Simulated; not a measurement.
Nudged elastic band, with input and output: Al₂₇H (part 1 of 4)

Al₂₇H (defect cell, 28 atoms in the cell), computed with DFT PBE, scalar-relativistic, plane waves, PAW, no spin polarisation.

The structure derives from an entry of the Crystallography Open Database.

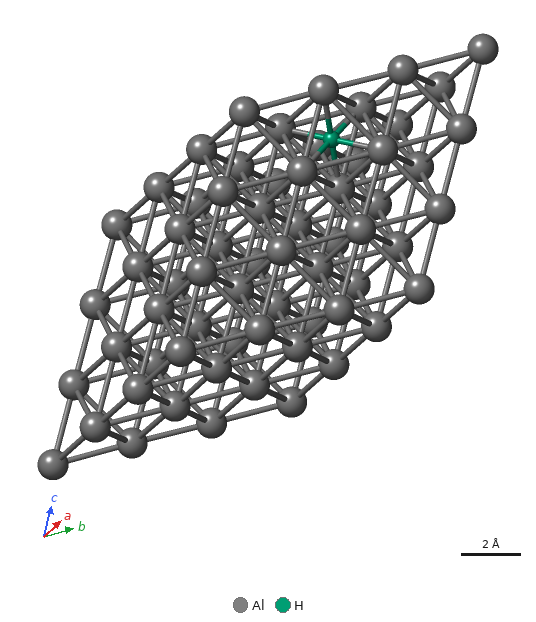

**Figure 1.** The structure as given in the input (ball-and-stick view of the cell of the calculation, seen at an oblique angle). An atom can appear more than once, as a periodic image. Near neighbours in the periodic cell (some may lie outside the picture): Al has 12 Al at 2.84 to 2.88 Å; Al has 12 Al at 2.84 to 2.90 Å and 1 H at 2.05 Å; H has 6 Al at 2.05 Å.

## The input
```yaml
crystal:
  lattice:
    - [0.0, 6.062185216, -6.062185216]
    - [6.062185216, 6.062185216, 0.0]
    - [6.062185216, 0.0, -6.062185216]
  atoms:
    - { symbol: Al, position: [0.6672020537, -0.0016590618, 0.6672326949] }
    - { symbol: Al, position: [0.6672045508, 0.3338726377, 0.6672276469] }
    - { symbol: Al, position: [0.6640967444, 0.6692501263, 0.664075808] }
    - { symbol: Al, position: [0.3333231804, 0.9999904825, 0.6675257324] }
    - { symbol: Al, position: [0.3316709571, 0.3338707093, 0.6672335025] }
    - { symbol: Al, position: [0.3333228755, 0.6658141618, 0.6675252205] }
    - { symbol: Al, position: [-0.0008536232, -9.7233e-06, 0.6675253948] }
    - { symbol: Al, position: [0.0025825596, 0.3307649516, 0.6640769734] }
    - { symbol: Al, position: [0.0025437803, 0.6692093926, 0.6641109335] }
    - { symbol: Al, position: [0.6675030187, 1.0000278197, 0.3333135633] }
    - { symbol: Al, position: [0.6672247447, 0.3338923818, 0.3316453334] }
    - { symbol: Al, position: [0.6675006436, 0.665811148, 0.3333365062] }
    - { symbol: Al, position: [0.3333333333, 0.0, 0.3333302785] }
    - { symbol: Al, position: [0.3333606336, 0.3341701914, 0.3333129909] }
    - { symbol: Al, position: [0.3333395534, 0.6658164467, 0.3333333333] }
    - { symbol: Al, position: [-0.0008512322, 5.6967e-06, 0.3333347964] }
    - { symbol: Al, position: [-0.0008559259, 0.3341678604, 0.3333373944] }
    - { symbol: Al, position: [-0.0005743193, 0.6660932077, 0.3350371888] }
    - { symbol: Al, position: [0.6675148425, 1.00165e-05, -0.0008407408] }
    - { symbol: Al, position: [0.6641752074, 0.3308414017, 0.0024844271] }
    - { symbol: Al, position: [0.6641123755, 0.6692301105, 0.0025487004] }
    - { symbol: Al, position: [0.3333226375, -1.19824e-05, -0.0008344251] }
    - { symbol: Al, position: [0.3333434945, 0.3341819902, -0.0008401293] }
    - { symbol: Al, position: [0.3349863001, 0.6661030654, -0.0005358319] }
    - { symbol: Al, position: [-0.0005634145, 0.0016507446, -0.0005345865] }
    - { symbol: Al, position: [0.0025667455, 0.3307756456, 0.0025518261] }
    - { symbol: Al, position: [-0.0005605481, 0.6661066918, -0.0005225383] }
    - { symbol: H, position: [0.8334408709, 0.5001080828, 0.8332748204] }
basis:
  ecutwfc: 420
  xc_grid: 2
kpoints:
  mp_grid: { grid: [3, 3, 3], shift: [0.0, 0.0, 0.0] }
hamiltonian:
  xc: pbe
scf:
  occupations: { method: gaussian, width: 0.1 }
output:
  forces: true
neb:
  images: 5
  f_tol: 0.05
  max_iterations: 70
  order_check: false
  final_atoms:
    - { symbol: Al, position: [0.6666493288, 0.0008559259, 0.6658321396] }
    - { symbol: Al, position: [0.6683048354, 0.3327954492, 0.6661273623] }
    - { symbol: Al, position: [0.6666853555, 0.6666565055, 0.6658180098] }
    - { symbol: Al, position: [0.3358942172, 0.9974332545, 0.6692243544] }
    - { symbol: Al, position: [0.3327624598, 0.3327752553, 0.6661076182] }
    - { symbol: Al, position: [0.3327751689, 0.6683290429, 0.6661292907] }
    - { symbol: Al, position: [-0.0025755153, -0.0025825596, 0.6692350484] }
    - { symbol: Al, position: [-0.0024989637, 0.3358247926, 0.6691585983] }
    - { symbol: Al, position: [0.0008438159, 0.6666393664, 0.6658298086] }
    - { symbol: Al, position: [0.6650236054, 1.0005605481, 0.3338933082] }
    - { symbol: Al, position: [0.6666482978, 0.3324993564, 0.334188852] }
    - { symbol: Al, position: [0.6666622579, 0.6666771245, 0.3341858382] }
    - { symbol: Al, position: [0.3358641064, -0.0025437803, 0.3307906074] }
    - { symbol: Al, position: [0.3358911863, 0.3358876245, 0.3307698895] }
    - { symbol: Al, position: [0.3324893334, 0.6666604466, 0.3341835533] }
    - { symbol: Al, position: [0.0005560771, 0.0005743193, 0.3339067923] }
    - { symbol: Al, position: [-0.0025773213, 0.3359032556, 0.3307498737] }
    - { symbol: Al, position: [0.0005535335, 0.6650136999, 0.3338969346] }
    - { symbol: Al, position: [0.6666620482, 0.0008536232, 9.7233e-06] }
    - { symbol: Al, position: [0.6666841182, 0.3324851575, -1.00165e-05] }
    - { symbol: Al, position: [0.6666636118, 0.6666666667, 0.0] }
    - { symbol: Al, position: [0.332489261, 0.0008512322, -5.6967e-06] }
    - { symbol: Al, position: [0.3327756868, 0.3327979463, 0.0016590618] }
    - { symbol: Al, position: [0.3324762301, 0.6666773625, 1.19824e-05] }
    - { symbol: Al, position: [0.0005527437, 0.0005634145, -0.0016507446] }
    - { symbol: Al, position: [0.0008444017, 0.3324969813, -2.78197e-05] }
    - { symbol: Al, position: [0.0008393953, 0.6666768196, 9.5175e-06] }
    - { symbol: H, position: [1.1668237742, 0.1665591291, 0.4998919172] }
```

Run on 4 threads of Intel Xeon @ 2.50GHz (Skylake/Cascade Lake), 64 GiB of memory available, shared host.

Run as:
```bash
dft run input.yaml --threads 4 --pin off --max-ram 10240MiB --backend cpu --events-out ev --progress --plain --runs-dir out
```

## The program's output
```
Warning: neb: disabling space-group detection — the band's intermediate images generally break the endpoint symmetry, so no spatial operation reduces the k-mesh or symmetrises the density, except that a semilocal band can use its path's symmetry ahead of convergence; time reversal is kept, so that k and −k are solved as one point where they differ and the mesh holds both, and exact exchange and, on two spinor components, a DFT+U term hold to it where the run has them: on two components no moment then forms, and a state that bears one, which a typed moment (crystal.atoms[].spin; refused beside efield: under a hybrid functional) reaches, can lie lower, under hf by electronvolts; crystal.symmetry.detect: false (a key that needs symmetry detection or time reversal refuses this as the deck is read) with time_reversal: false beside it drops time reversal too
Engine: dft, x86_64-unknown-linux-gnu
Pseudopotentials: kind: paw
Pseudopotential: Al, paw, valence charge 3, recommended cutoff 420 eV (normal), Al.paw
Pseudopotential: H, paw, valence charge 1, recommended cutoff 420 eV (normal), H.paw
Functional definition: PBE
  parameter kappa = 0.804
  parameter beta = 0.06672455060314922
  exchange = pbe_x(kappa = kappa, mu = beta*pi^2/3)
  correlation = pbe_c(beta = beta)
parallel-image band execution: 2 concurrent image workers
NEB image 0
Crystal: 28 atoms, lattice volume = 445.572 Å³
Basis set: ecut = 420 eV, 8657 PW (Γ), exchange–correlation on 120×120×120 points (8 copies of the dense FFT grid, shifted against one another)
Bands: 69, of which v1, the nominal top of the filled ones, is band 41 counted from 1 (40 counted from 0)
Symmetry: 1 space group operations
k-points: 14 of 27 (time reversal used)
Non-local potential: Al, projectors of the file, l = 0: 2, l = 1: 2, l = 2: 1
Non-local potential: H, projectors of the file, l = 0: 2, l = 1: 1
PAW form: soft (Blöchl's): semilocal exchange-correlation on the pseudo side does not see the compensation charge
PAW one-centre angular grid: Al, 110 points (default); XC on 64 Gauss nodes
PAW one-centre angular grid: H, 110 points (default); XC on 64 Gauss nodes
Initial density: superposition of atomic densities (neutral atoms: chi_scale 0, normalization atom), corrected by the library's trained network
Initial wavefunctions: pseudopotential atomic-orbital guess
Functional: x = pbe(κ = 0.804, μ = 0.2195149727645171), c = pbe(β = 0.06672455060314922)
SCF iter   1: F=—  HF=-14526.947975 eV  |F-HF|=—  |Δ(HF+E_count)|=         —  Δρ=1.61e-3  dr2=5.34e-2  ethr=1.77e-3  ⟨swp⟩=6.5  Hψ=4365  notcnv=0  defer=23
preconditioner: auto → Kerker (q_TF=auto, 2.058 Å⁻¹)  [metal: Δε(μ)=0.026 eV  Ē_g=6.848 eV  σ=0.100 eV  W_gap=0.14  n_scr=58 (ndim 8)  ℏωp=15.9 eV  f_vac=0.000  D(μ)=16.43/eV (n_scr^D=136)]
SCF iter   2: F=—  HF=-14526.943821 eV  |F-HF|=—  |Δ(HF+E_count)|=   4.15e-3  Δρ=8.66e-4  dr2=1.31e-2  ethr=6.52e-5  ⟨swp⟩=1.0  Hψ=1120  notcnv=0  defer=27
SCF iter   3: F=—  HF=-14526.942115 eV  |F-HF|=—  |Δ(HF+E_count)|=   1.71e-3  Δρ=1.33e-4  dr2=1.05e-4  ethr=1.60e-5  ⟨swp⟩=2.0  Hψ=970  notcnv=0  defer=27
SCF iter   4: F=—  HF=-14526.942100 eV  |F-HF|=—  |Δ(HF+E_count)|=   1.47e-5  Δρ=2.01e-5  dr2=2.75e-6  ethr=1.28e-7  ⟨swp⟩=2.0  Hψ=1119  notcnv=0  defer=27
SCF iter   5: F=—  HF=-14526.942723 eV  |F-HF|=—  |Δ(HF+E_count)|=   6.23e-4  Δρ=3.96e-6  dr2=1.17e-7  ethr=3.35e-9  ⟨swp⟩=2.0  Hψ=1248  notcnv=0  defer=27
SCF iter   6: F=-14526.942723 eV  HF=-14526.942723 eV  |F-HF|=6.82e-10  |Δ(HF+E_count)|=   1.59e-8  Δρ=5.70e-7  dr2=1.73e-9  ethr=1.22e-10  ⟨swp⟩=3.4  Hψ=2213  notcnv=0
SCF 1 converged in 6 iterations: F = -14526.942723 eV  dr2 = 1.73e-9
  greatest PAW one-centre occupation: 0.454 electrons in one spin orbital (limit 2), on the Al atom at site 12 (counted from 0), in its partial waves of l = 0
NSCF: frozen V_eff on 14 k-points
NEB image 6
SCF iter   1: F=—  HF=-14526.947949 eV  |F-HF|=—  |Δ(HF+E_count)|=         —  Δρ=1.61e-3  dr2=5.35e-2  ethr=1.77e-3  ⟨swp⟩=6.5  Hψ=4364  notcnv=0  defer=23
SCF iter   2: F=—  HF=-14526.943819 eV  |F-HF|=—  |Δ(HF+E_count)|=   4.13e-3  Δρ=8.66e-4  dr2=1.31e-2  ethr=6.52e-5  ⟨swp⟩=1.0  Hψ=1120  notcnv=0  defer=27
SCF iter   3: F=—  HF=-14526.942118 eV  |F-HF|=—  |Δ(HF+E_count)|=   1.70e-3  Δρ=1.33e-4  dr2=1.05e-4  ethr=1.60e-5  ⟨swp⟩=2.0  Hψ=970  notcnv=0  defer=27
SCF iter   4: F=—  HF=-14526.942098 eV  |F-HF|=—  |Δ(HF+E_count)|=   1.96e-5  Δρ=1.99e-5  dr2=2.64e-6  ethr=1.28e-7  ⟨swp⟩=2.0  Hψ=1119  notcnv=0  defer=27
SCF iter   5: F=—  HF=-14526.942723 eV  |F-HF|=—  |Δ(HF+E_count)|=   6.25e-4  Δρ=3.94e-6  dr2=1.15e-7  ethr=3.22e-9  ⟨swp⟩=2.1  Hψ=1259  notcnv=0  defer=27
SCF iter   6: F=-14526.942723 eV  HF=-14526.942723 eV  |F-HF|=6.95e-10  |Δ(HF+E_count)|=   1.61e-8  Δρ=5.64e-7  dr2=1.71e-9  ethr=1.22e-10  ⟨swp⟩=3.4  Hψ=2212  notcnv=0
SCF 2 converged in 6 iterations: F = -14526.942723 eV  dr2 = 1.71e-9
[... from here on the iterations of each SCF are left out, up to the last one ...]
NSCF: frozen V_eff on 14 k-points
NEB end point (image 0): max|allowed force component| = 2.997e-3 eV/Å (the criterion of neb.relax_end_points is 1.000e-2)
NEB end point (image 6): max|allowed force component| = 2.997e-3 eV/Å (the criterion of neb.relax_end_points is 1.000e-2)
NEB image 1
preconditioner: auto → Kerker (q_TF=auto, 2.058 Å⁻¹)  [metal: Δε(μ)=0.016 eV  Ē_g=6.862 eV  σ=0.100 eV  W_gap=0.09  n_scr=58 (ndim 8)  ℏωp=15.9 eV  f_vac=0.000  D(μ)=16.31/eV (n_scr^D=136)]
SCF 3 converged in 6 iterations: F = -14526.073285 eV  dr2 = 3.71e-9
NEB image 2
preconditioner: auto → LDOS  [metal: Δε(μ)=0.026 eV  Ē_g=6.812 eV  σ=0.100 eV  W_gap=0.14  n_scr=58 (ndim 8)  ℏωp=15.7 eV  f_vac=0.011  D(μ)=14.72/eV (n_scr^D=112)  β→1.0]
preconditioner: auto → Kerker (q_TF=auto, 2.058 Å⁻¹)  [metal: Δε(μ)=0.013 eV  Ē_g=7.139 eV  σ=0.100 eV  W_gap=0.08  n_scr=58 (ndim 8)  ℏωp=15.9 eV  f_vac=0.002  D(μ)=16.39/eV (n_scr^D=136)  β→0.5]
SCF 4 converged in 10 iterations: F = -14501.883107 eV  dr2 = 4.14e-9
NEB image 3
preconditioner: auto → LDOS  [metal: Δε(μ)=0.002 eV  Ē_g=31.618 eV  σ=0.100 eV  W_gap=0.01  n_scr=58 (ndim 8)  ℏωp=4.3 eV  f_vac=0.150  D(μ)=22.51/eV (n_scr^D=180)  β→1.0]
SCF 5 converged in 17 iterations: F = 35987.800729 eV  dr2 = 1.52e-8
NEB image 4
preconditioner: auto → LDOS  [metal: Δε(μ)=0.032 eV  Ē_g=6.812 eV  σ=0.100 eV  W_gap=0.18  n_scr=58 (ndim 8)  ℏωp=15.7 eV  f_vac=0.010  D(μ)=14.71/eV (n_scr^D=112)  β→1.0]
preconditioner: auto → Kerker (q_TF=auto, 2.058 Å⁻¹)  [metal: Δε(μ)=0.000 eV  Ē_g=7.134 eV  σ=0.100 eV  W_gap=0.00  n_scr=58 (ndim 8)  ℏωp=15.9 eV  f_vac=0.002  D(μ)=16.57/eV (n_scr^D=136)  β→0.5]
SCF 6 converged in 10 iterations: F = -14501.877590 eV  dr2 = 1.07e-8
NEB image 5
SCF 7 converged in 6 iterations: F = -14526.072816 eV  dr2 = 3.75e-9
NEB iter   1: max|band force component| = 5.423e7 eV/Å  barrier→ = 50514.7435 eV  barrier← = 50514.7435 eV  Δτ_max = 0.1999 Å  (61 SCF iters)
NEB image 1
Initial density: handed on by an earlier stage of this run
Initial wavefunctions: those handed on with the density
preconditioner: auto → Kerker (q_TF=auto, 2.058 Å⁻¹)  [metal: Δε(μ)=0.029 eV  Ē_g=6.846 eV  σ=0.100 eV  W_gap=0.16  n_scr=58 (ndim 8)  ℏωp=15.9 eV  f_vac=0.000  D(μ)=15.85/eV (n_scr^D=112)]
SCF 8 converged in 6 iterations: F = -14526.568363 eV  dr2 = 1.66e-9
NEB image 2
preconditioner: auto → Kerker (q_TF=auto, 2.058 Å⁻¹)  [metal: Δε(μ)=0.009 eV  Ē_g=6.868 eV  σ=0.100 eV  W_gap=0.05  n_scr=58 (ndim 8)  ℏωp=15.9 eV  f_vac=0.000  D(μ)=13.27/eV (n_scr^D=112)]
SCF 9 converged in 7 iterations: F = -14520.513932 eV  dr2 = 2.14e-8
NEB image 3
preconditioner: auto → Kerker (q_TF=auto, 2.058 Å⁻¹)  [metal: Δε(μ)=0.010 eV  Ē_g=6.852 eV  σ=0.100 eV  W_gap=0.06  n_scr=58 (ndim 8)  ℏωp=15.9 eV  f_vac=0.000  D(μ)=12.94/eV (n_scr^D=88)]
SCF 10 converged in 7 iterations: F = -14450.660069 eV  dr2 = 9.71e-8
NEB image 4
preconditioner: auto → Kerker (q_TF=auto, 2.058 Å⁻¹)  [metal: Δε(μ)=0.009 eV  Ē_g=6.868 eV  σ=0.100 eV  W_gap=0.05  n_scr=58 (ndim 8)  ℏωp=15.9 eV  f_vac=0.000  D(μ)=13.38/eV (n_scr^D=112)]
SCF 11 converged in 7 iterations: F = -14520.606483 eV  dr2 = 2.13e-8
NEB image 5
preconditioner: auto → Kerker (q_TF=auto, 2.058 Å⁻¹)  [metal: Δε(μ)=0.029 eV  Ē_g=6.846 eV  σ=0.100 eV  W_gap=0.16  n_scr=58 (ndim 8)  ℏωp=15.9 eV  f_vac=0.000  D(μ)=15.84/eV (n_scr^D=112)]
SCF 12 converged in 6 iterations: F = -14526.570870 eV  dr2 = 1.43e-9
NEB iter   2: max|band force component| = 2.654e2 eV/Å  barrier→ = 76.2827 eV  barrier← = 76.2827 eV  Δτ_max = 0.0953 Å  (33 SCF iters)
[... from here on the SCF iterations and repeated set-up lines of each step are left out, up to the last step ...]
NEB image 1
SCF 13 converged in 5 iterations: F = -14526.690167 eV  dr2 = 7.96e-9
NEB image 2
SCF 14 converged in 6 iterations: F = -14522.639673 eV  dr2 = 7.83e-9
NEB image 3
SCF 15 converged in 6 iterations: F = -14450.991695 eV  dr2 = 4.03e-8
NEB image 4
SCF 16 converged in 6 iterations: F = -14523.164895 eV  dr2 = 6.34e-9
NEB image 5
SCF 17 converged in 5 iterations: F = -14526.688876 eV  dr2 = 7.47e-9
NEB iter   3: max|band force component| = 2.652e2 eV/Å  barrier→ = 75.9510 eV  barrier← = 75.9510 eV  Δτ_max = 0.0985 Å  (28 SCF iters)
NEB image 1
SCF 18 converged in 5 iterations: F = -14526.745721 eV  dr2 = 3.68e-9
NEB image 2
SCF 19 converged in 6 iterations: F = -14524.988553 eV  dr2 = 1.49e-8
NEB image 3
SCF 20 converged in 6 iterations: F = -14450.685031 eV  dr2 = 5.88e-8
NEB image 4
SCF 21 converged in 6 iterations: F = -14524.743219 eV  dr2 = 3.01e-9
NEB image 5
SCF 22 converged in 5 iterations: F = -14526.743217 eV  dr2 = 2.00e-9
NEB iter   4: max|band force component| = 2.650e2 eV/Å  barrier→ = 76.2577 eV  barrier← = 76.2577 eV  Δτ_max = 0.0503 Å  (28 SCF iters)
NEB image 1
SCF 23 converged in 5 iterations: F = -14526.775403 eV  dr2 = 2.30e-9
NEB image 2
SCF 24 converged in 5 iterations: F = -14525.174848 eV  dr2 = 8.13e-8
NEB image 3
SCF 25 converged in 6 iterations: F = -14450.513478 eV  dr2 = 5.11e-8
NEB image 4
SCF 26 converged in 5 iterations: F = -14525.311893 eV  dr2 = 8.66e-8
NEB image 5
SCF 27 converged in 5 iterations: F = -14526.769223 eV  dr2 = 1.03e-9
NEB iter   5: max|band force component| = 2.649e2 eV/Å  barrier→ = 76.4292 eV  barrier← = 76.4292 eV  Δτ_max = 0.0251 Å  (26 SCF iters)
NEB image 1
SCF 28 converged in 5 iterations: F = -14526.787730 eV  dr2 = 8.30e-10
NEB image 2
SCF 29 converged in 5 iterations: F = -14525.189336 eV  dr2 = 2.45e-8
NEB image 3
SCF 30 converged in 6 iterations: F = -14450.457230 eV  dr2 = 1.71e-8
NEB image 4
SCF 31 converged in 5 iterations: F = -14525.463251 eV  dr2 = 4.03e-8
NEB image 5
SCF 32 converged in 5 iterations: F = -14526.782219 eV  dr2 = 5.56e-10
NEB iter   6: max|band force component| = 2.649e2 eV/Å  barrier→ = 76.4855 eV  barrier← = 76.4855 eV  Δτ_max = 0.0251 Å  (26 SCF iters)
NEB image 1
SCF 33 converged in 5 iterations: F = -14526.792587 eV  dr2 = 4.70e-10
NEB image 2
SCF 34 converged in 5 iterations: F = -14525.198419 eV  dr2 = 1.49e-8
NEB image 3
SCF 35 converged in 6 iterations: F = -14450.367557 eV  dr2 = 5.07e-9
NEB image 4
SCF 36 converged in 5 iterations: F = -14525.540949 eV  dr2 = 2.90e-8
NEB image 5
SCF 37 converged in 5 iterations: F = -14526.788495 eV  dr2 = 3.72e-10
NEB iter   7: max|band force component| = 2.648e2 eV/Å  barrier→ = 76.5752 eV  barrier← = 76.5752 eV  Δτ_max = 0.0125 Å  (26 SCF iters)
NEB image 1
SCF 38 converged in 5 iterations: F = -14526.793232 eV  dr2 = 1.25e-9
NEB image 2
SCF 39 converged in 5 iterations: F = -14525.206161 eV  dr2 = 5.21e-9
NEB image 3
SCF 40 converged in 5 iterations: F = -14454.659073 eV  dr2 = 3.88e-8
NEB image 4
SCF 41 converged in 5 iterations: F = -14525.543860 eV  dr2 = 1.09e-8
NEB image 5
SCF 42 converged in 5 iterations: F = -14526.790181 eV  dr2 = 1.08e-8
NEB iter   8: max|band force component| = 2.471e2 eV/Å  barrier→ = 72.2836 eV  barrier← = 72.2836 eV  Δτ_max = 0.0251 Å  (25 SCF iters)
NEB image 1
SCF 43 converged in 5 iterations: F = -14526.789120 eV  dr2 = 1.85e-9
NEB image 2
SCF 44 converged in 5 iterations: F = -14525.238539 eV  dr2 = 1.16e-8
NEB image 3
SCF 45 converged in 7 iterations: F = -14466.885171 eV  dr2 = 1.47e-9
NEB image 4
SCF 46 converged in 5 iterations: F = -14525.525870 eV  dr2 = 4.74e-8
NEB image 5
SCF 47 converged in 5 iterations: F = -14526.786782 eV  dr2 = 3.17e-9
NEB iter   9: max|band force component| = 2.010e2 eV/Å  barrier→ = 60.0576 eV  barrier← = 60.0576 eV  Δτ_max = 0.0502 Å  (27 SCF iters)
NEB image 1
SCF 48 converged in 5 iterations: F = -14526.784434 eV  dr2 = 1.21e-8
NEB image 2
SCF 49 converged in 6 iterations: F = -14525.509938 eV  dr2 = 2.44e-9
NEB image 3
SCF 50 converged in 7 iterations: F = -14482.333948 eV  dr2 = 5.43e-9
NEB image 4
SCF 51 converged in 6 iterations: F = -14525.686054 eV  dr2 = 2.18e-9
NEB image 5
SCF 52 converged in 5 iterations: F = -14526.776844 eV  dr2 = 1.06e-8
NEB iter  10: max|band force component| = 1.510e2 eV/Å  barrier→ = 44.6088 eV  barrier← = 44.6088 eV  Δτ_max = 0.1003 Å  (29 SCF iters)
NEB image 1
SCF 53 converged in 5 iterations: F = -14526.792738 eV  dr2 = 2.96e-8
NEB image 2
SCF 54 converged in 6 iterations: F = -14525.891708 eV  dr2 = 3.85e-9
NEB image 3
SCF 55 converged in 7 iterations: F = -14499.533803 eV  dr2 = 6.89e-9
NEB image 4
SCF 56 converged in 6 iterations: F = -14525.980335 eV  dr2 = 3.96e-9
NEB image 5
SCF 57 converged in 5 iterations: F = -14526.785845 eV  dr2 = 1.41e-8
NEB iter  11: max|band force component| = 9.978e1 eV/Å  barrier→ = 27.4089 eV  barrier← = 27.4089 eV  Δτ_max = 0.2000 Å  (29 SCF iters)
NEB image 1
SCF 58 converged in 5 iterations: F = -14526.817186 eV  dr2 = 9.14e-8
NEB image 2
SCF 59 converged in 6 iterations: F = -14526.338503 eV  dr2 = 4.20e-9
NEB image 3
SCF 60 converged in 7 iterations: F = -14517.203345 eV  dr2 = 9.51e-9
NEB image 4
SCF 61 converged in 6 iterations: F = -14526.370769 eV  dr2 = 3.58e-9
NEB image 5
SCF 62 converged in 6 iterations: F = -14526.815992 eV  dr2 = 1.71e-9
NEB iter  12: max|band force component| = 4.062e1 eV/Å  barrier→ = 9.7394 eV  barrier← = 9.7394 eV  Δτ_max = 0.2000 Å  (30 SCF iters)
NEB image 1
SCF 63 converged in 5 iterations: F = -14526.843837 eV  dr2 = 7.61e-8
NEB image 2
SCF 64 converged in 6 iterations: F = -14526.625095 eV  dr2 = 2.00e-9
NEB image 3
SCF 65 converged in 6 iterations: F = -14522.482662 eV  dr2 = 5.99e-9
NEB image 4
SCF 66 converged in 6 iterations: F = -14526.651485 eV  dr2 = 2.76e-9
NEB image 5
SCF 67 converged in 6 iterations: F = -14526.845666 eV  dr2 = 1.41e-9
NEB iter  13: max|band force component| = 2.001e1 eV/Å  barrier→ = 4.4601 eV  barrier← = 4.4601 eV  Δτ_max = 0.2000 Å  (29 SCF iters)
NEB image 1
SCF 68 converged in 5 iterations: F = -14526.863619 eV  dr2 = 1.25e-8
NEB image 2
SCF 69 converged in 6 iterations: F = -14526.846428 eV  dr2 = 2.15e-9
NEB image 3
SCF 70 converged in 6 iterations: F = -14524.983539 eV  dr2 = 5.31e-9
NEB image 4
SCF 71 converged in 6 iterations: F = -14526.864293 eV  dr2 = 2.35e-9
NEB image 5
SCF 72 converged in 5 iterations: F = -14526.865160 eV  dr2 = 5.78e-9
```

Run time: the PBE path search behind this (28 atoms in its input) took 30 min on 4 threads of Intel Xeon Platinum 8259CL (Skylake/Cascade Lake). The machine was shared, so the time is rough. The program was a development build.
